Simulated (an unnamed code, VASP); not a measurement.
## Si2Ni in two plane-wave programs

Wanted: the spread between two codes on one cell, functional and k mesh.

Program: the unnamed code. Level of theory: plane waves, with VASP 6.6.1 beside it; single point at PBEsol. Results are calculated unless marked as measured.

### Step 1. The starting structure

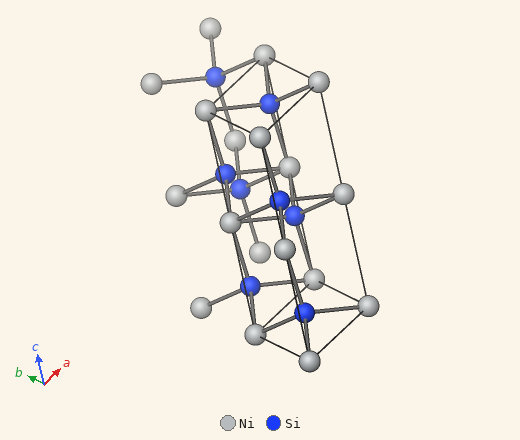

The starting structure, seen slightly off an axis (nickel light grey, silicon blue). 1×2×1 cells are drawn. Some periodic images of atoms are drawn too.

As a file:

```
Ni Si
1.0
     0.00000    2.70300    2.70300
     2.70300    0.00000    2.70300
     5.40600    5.40600    0.00000
Ni Si
2 4
Cartesian
  0.0000 0.0000 0.0000
  2.7030 2.7030 0.0000
  4.0545 4.0545 4.0545
  6.7575 6.7575 4.0545
  1.3515 1.3515 1.3515
  4.0545 4.0545 1.3515
```

### Step 2. VASP: single point, PBEsol

With cell and atoms fixed, the geometry can't cause a difference; cores, projectors, grids and the points listed under the comparison can.

Lines of VASP's logs that name or quote its potential files are left out.

File INCAR:

```
SYSTEM = Si2Ni
PREC = Accurate
ENCUT = 400
EDIFF = 1E-05
NELM = 100
ISMEAR = 0
SIGMA = 0.05
LREAL = .FALSE.
ALGO = Normal
GGA = PS
NBANDS = 27
ISPIN = 2
MAGMOM = 1 -1 0 0 0 0
LASPH = .TRUE.
LMAXMIX = 4
LORBIT = 11
LWAVE = .FALSE.
LCHARG = .FALSE.
KPAR = 8
```

File POSCAR:

```
Si2Ni
1.0
    0.0000000000      2.7030000000      2.7030000000
    2.7030000000      0.0000000000      2.7030000000
    5.4060000000      5.4060000000      0.0000000000
Ni Si
2 4
Direct
    0.0000000000      0.0000000000      0.0000000000
    0.0000000000      0.0000000000      0.5000000000
    0.7500000000      0.7500000000      0.3750000000
    0.7500000000      0.7500000000      0.8750000000
    0.2500000000      0.2500000000      0.1250000000
    0.2500000000      0.2500000000      0.6250000000
```

File KPOINTS:

```
Automatic mesh
0
Gamma
8 8 8
0 0 0
```

Potentials, in the order of the species: Ni and Si (PBE family, release 64).

Launch:

```bash
$ mpirun -np 8 vasp_std
```

Numbers of over 12 decimals in the logs are rounded to 6 here.

The log of the run:

```text
[banner, memory and clock lines left out]
running    8 mpi-ranks, on    1 nodes
 distrk:  each k-point on    1 cores,    8 groups
 distr:  one band on    1 cores,    1 groups

 POSCAR found type information on POSCAR NiSi
 POSCAR found :  2 types and       6 ions
|                                                                             |
|           W    W    AA    RRRRR   N    N  II  N    N   GGGG   !!!           |
|           W    W   A  A   R    R  NN   N  II  NN   N  G    G  !!!           |
|           W    W  A    A  R    R  N N  N  II  N N  N  G       !!!           |
|           W WW W  AAAAAA  RRRRR   N  N N  II  N  N N  G  GGG   !            |
|           WW  WW  A    A  R   R   N   NN  II  N   NN  G    G                |
|           W    W  A    A  R    R  N    N  II  N    N   GGGG   !!!           |
|                                                                             |
|     For optimal performance we recommend to set                             |
|       NCORE = 2 up to number-of-cores-per-socket                            |
|     NCORE specifies how many cores store one orbital (NPAR=cpu/NCORE).      |
|     This setting can greatly improve the performance of VASP for DFT.       |
|     The default, NCORE=1 might be grossly inefficient on modern             |
|     multi-core architectures or massively parallel machines. Do your        |
|     Unfortunately you need to use the default for GW and RPA                |
|     calculations (for HF NCORE is supported but not extensively tested      |
|     yet).                                                                   |
|                                                                             |

|                                                                             |
|               ----> ADVICE to this user running VASP <----                  |
|                                                                             |
|     You enforced a specific xc type in the INCAR file but a different       |
|     [... a line on the potential file left out ...]
|     I HOPE YOU KNOW WHAT YOU ARE DOING!                                     |
|                                                                             |

 LDA part: xc-table for (Slater+PW92), standard interpolation
 POSCAR, INCAR and KPOINTS ok, starting setup
 FFT: planning ... GRIDC
 FFT: planning ... GRID_SOFT
 FFT: planning ... GRID
 WAVECAR not read
 entering main loop
       N       E                     dE             d eps       ncg     rms          rms(c)
DAV:   1     0.171945395786E+03    0.17195E+03   -0.12769E+04  7036   0.113E+03
DAV:   2    -0.291680819880E+02   -0.20111E+03   -0.18993E+03  7131   0.264E+02
DAV:   3    -0.419331481886E+02   -0.12765E+02   -0.12394E+02  8782   0.767E+01
DAV:   4    -0.422879198678E+02   -0.35477E+00   -0.35326E+00  8681   0.123E+01
DAV:   5    -0.422988460911E+02   -0.10926E-01   -0.10920E-01  9154   0.222E+00    0.251E+01
DAV:   6    -0.523007870431E+02   -0.10002E+02   -0.10894E+02  8264   0.186E+02    0.372E+01
DAV:   7    -0.384753003661E+02    0.13825E+02   -0.29752E+01  8546   0.111E+02    0.778E+00
DAV:   8    -0.381217953291E+02    0.35351E+00   -0.72717E+00 10738   0.375E+01    0.492E+00
DAV:   9    -0.379706226492E+02    0.15117E+00   -0.10768E+00  9635   0.147E+01    0.119E+00
DAV:  10    -0.379692253471E+02    0.13973E-02   -0.26306E-02 10137   0.213E+00    0.711E-01
DAV:  11    -0.379666574836E+02    0.25679E-02   -0.26296E-03  9171   0.377E-01    0.399E-01
DAV:  12    -0.379662824855E+02    0.37500E-03   -0.80580E-04  8483   0.215E-01    0.135E-01
DAV:  13    -0.379663126043E+02   -0.30119E-04   -0.66843E-05  8092   0.634E-02    0.854E-02
DAV:  14    -0.379662890590E+02    0.23545E-04   -0.38035E-05  7273   0.110E-01    0.390E-02
DAV:  15    -0.379662828680E+02    0.61910E-05   -0.24515E-05  5420   0.710E-02
   1 F= -.37966283E+02 E0= -.37964969E+02  d E =-.262871E-02  mag=    -0.0000
```

Hardware: 8 MPI ranks of AMD EPYC 9R45 (Zen 5), shared host.

OUTCAR, selected parts (step 2):

```text
ion  position               nearest neighbor table
   1  0.000  0.000  0.000-   3 2.34   4 2.34   5 2.34   6 2.34   4 2.34   4 2.34   5 2.34   5 2.34

  LATTYP: Found a trigonal (rhomboedric) cell.
 ALAT       =     6.6209707747
 COS(alpha) =     0.8333333333

 Subroutine GETGRP returns: Found 12 space group operations
 (whereof 12 operations were pure point group operations)

The static configuration has the point symmetry D_3d.

 Found     65 irreducible k-points:

   k-points           NKPTS =     65   k-points in BZ     NKDIM =     65   number of bands    NBANDS=     27

   dimension x,y,z NGX =    28 NGY =   28 NGZ =   50
   dimension x,y,z NGXF=    56 NGYF=   56 NGZF=  100

   ENCUT  =  400.0 eV  29.40 Ry    5.42 a.u.   6.23  6.23 12.47*2*pi/ulx,y,z

   NELECT =      36.0000    total number of electrons

 k-points in reciprocal lattice and weights: Automatic mesh
   0.00000000  0.00000000  0.00000000       0.002
   0.12500000  0.00000000  0.00000000       0.012
   0.25000000  0.00000000  0.00000000       0.012
   0.37500000  0.00000000  0.00000000       0.012
   0.50000000  0.00000000  0.00000000       0.006
   0.12500000  0.12500000  0.00000000       0.012
   0.25000000  0.12500000  0.00000000       0.023
   0.37500000  0.12500000  0.00000000       0.023
   0.50000000  0.12500000  0.00000000       0.023
[...]
0.00000000  0.00000000  0.50000000       0.002
   0.50000000  0.00000000  0.50000000       0.006

 average (electrostatic) potential at core
       1 -82.1448       2 -82.1448       3 -79.6452       4 -79.6452       5 -79.6452
       6 -79.6452

 E-fermi :  10.3037

 spin component 1
 k-point     1 :       0.0000    0.0000    0.0000
  band No.  band energies     occupation
    ...
     12       7.0072      1.00000
     13       7.0072      1.00000
     14       8.9223      1.00000
     15       8.9223      1.00000
     16      10.0932      1.00000
     17      12.0672      0.00000
     18      12.0672      0.00000
     19      12.0673      0.00000
     20      12.1063      0.00000
     21      12.1647      0.00000
    ...

 k-point     2 :       0.1250    0.0000    0.0000
  band No.  band energies     occupation
    ...
     12       6.8754      1.00000
     13       6.9937      1.00000
     14       8.3435      1.00000
     15       8.5103      1.00000
     16       9.4886      1.00000
     17      10.9730      0.00000
     18      11.1441      0.00000
     19      11.2174      0.00000
     20      11.2184      0.00000
     21      12.8777      0.00000
    ...

 k-point     3 :       0.2500    0.0000    0.0000
  band No.  band energies     occupation
    ...
     14       7.8225      1.00000
     15       7.8431      1.00000
     16       7.8696      1.00000
     17      10.2273      0.98468
     18      10.2289      0.98287
     19      10.6216      0.00000
     20      11.4570      0.00000
     21      12.8269      0.00000
     22      12.8274      0.00000
     23      13.7969      0.00000
    ...

 k-point     4 :       0.3750    0.0000    0.0000
  band No.  band energies     occupation
    ...
     15       7.3541      1.00000
     16       7.3867      1.00000
     17       9.3409      1.00000
     18       9.3429      1.00000
     19      10.1977      0.99865
     20      11.9415      0.00000
     21      12.2828      0.00000
     22      12.3205      0.00000
     23      12.3214      0.00000
     24      13.1836      0.00000
    ...

 k-point     5 :       0.5000    0.0000    0.0000
  band No.  band energies     occupation
    ...
     15       7.0072      1.00000
     16       7.2314      1.00000
     17       8.9207      1.00000
     18       8.9229      1.00000
     19       9.9285      1.00000
     20      11.7044      0.00000
     21      12.1080      0.00000
     22      12.1647      0.00000
     23      12.1657      0.00000
     24      12.9653      0.00000
    ...

 k-point     6 :       0.1250    0.1250    0.0000
  band No.  band energies     occupation
    ...
     14       8.0923      1.00000
     15       9.0862      1.00000
     16      10.0054      1.00000
     17      10.2142      0.99434
     18      10.2147      0.99413
     19      11.3073      0.00000
     20      11.4467      0.00000
     21      12.5579      0.00000
     22      13.0719      0.00000
     23      13.2428      0.00000
    ...

  Total       -0.7595084     -0.7595084     -0.7595084      0.0184757     -0.0184757     -0.0184757
  in kB      -15.4044096    -15.4044096    -15.4044096      0.3747259     -0.3747259     -0.3747259
  external PRESSURE =     -15.4044096 kB  Pullay stress =       0.0000000 kB

  energy-cutoff  :      400.00
  volume of cell :       78.99
      direct lattice vectors                 reciprocal lattice vectors
     0.000000000  2.703000000  2.703000000    -0.184979652  0.184979652  0.184979652
     2.703000000  0.000000000  2.703000000     0.184979652 -0.184979652  0.184979652
     5.406000000  5.406000000  0.000000000     0.092489826  0.092489826 -0.092489826

 POSITION                                       TOTAL-FORCE (eV/Angst)
 -----------------------------------------------------------------------------------
      0.00000      0.00000      0.00000         0.000000     -0.000000     -0.000000
      2.70300      2.70300      0.00000         0.000000     -0.000000     -0.000000
      4.05450      4.05450      4.05450        -0.010650     -0.010650      0.010650
      6.75750      6.75750      4.05450        -0.010650     -0.010650      0.010650
      1.35150      1.35150      1.35150         0.010650      0.010650     -0.010650
      4.05450      4.05450      1.35150         0.010650      0.010650     -0.010650
 -----------------------------------------------------------------------------------
    total drift:                               -0.000000      0.000000      0.000000

  FREE ENERGIE OF THE ION-ELECTRON SYSTEM (eV)
  ---------------------------------------------------
  free  energy   TOTEN  =       -37.9662828680 eV

  energy  without entropy=      -37.9636541621  energy(sigma->0) =      -37.96496852

 total charge
# of ion       s       p       d       tot
------------------------------------------
    1        0.565   0.810   8.450   9.825
    2        0.565   0.810   8.450   9.825
    3        0.739   0.843   0.000   1.582
    4        0.739   0.843   0.000   1.582
    5        0.739   0.843   0.000   1.582
    6        0.739   0.843   0.000   1.582
--------------------------------------------------
tot          4.085   4.993  16.899  25.977

 magnetization (x)
# of ion       s       p       d       tot
------------------------------------------
    1       -0.000  -0.000   0.000  -0.000
    2        0.000   0.000  -0.000   0.000
    3        0.000   0.000   0.000   0.000
    4       -0.000  -0.000   0.000  -0.000
    5       -0.000  -0.000   0.000  -0.000
    6        0.000   0.000   0.000   0.000
--------------------------------------------------
tot          0.000   0.000   0.000   0.000

[... 1 further part left out ...]
```

The run ends at a pressure of -1.54 GPa, with forces up to 0.018 eV/Å.

(Part 1 of 2 ends here.)

[Lines on the potential files, build, host, timing and source positions are cut from VASP's logs without a mark.]

[Logs are printed without paths, hosts, clocks, repeated set-up lines and the standing remarks that a program may print on its own settings, such as how far it seeks lower states.]

[Hosts, paths, dates, database ids (printed as entryN), source tags and the programs' standing remarks are cut or masked in the printed files.]
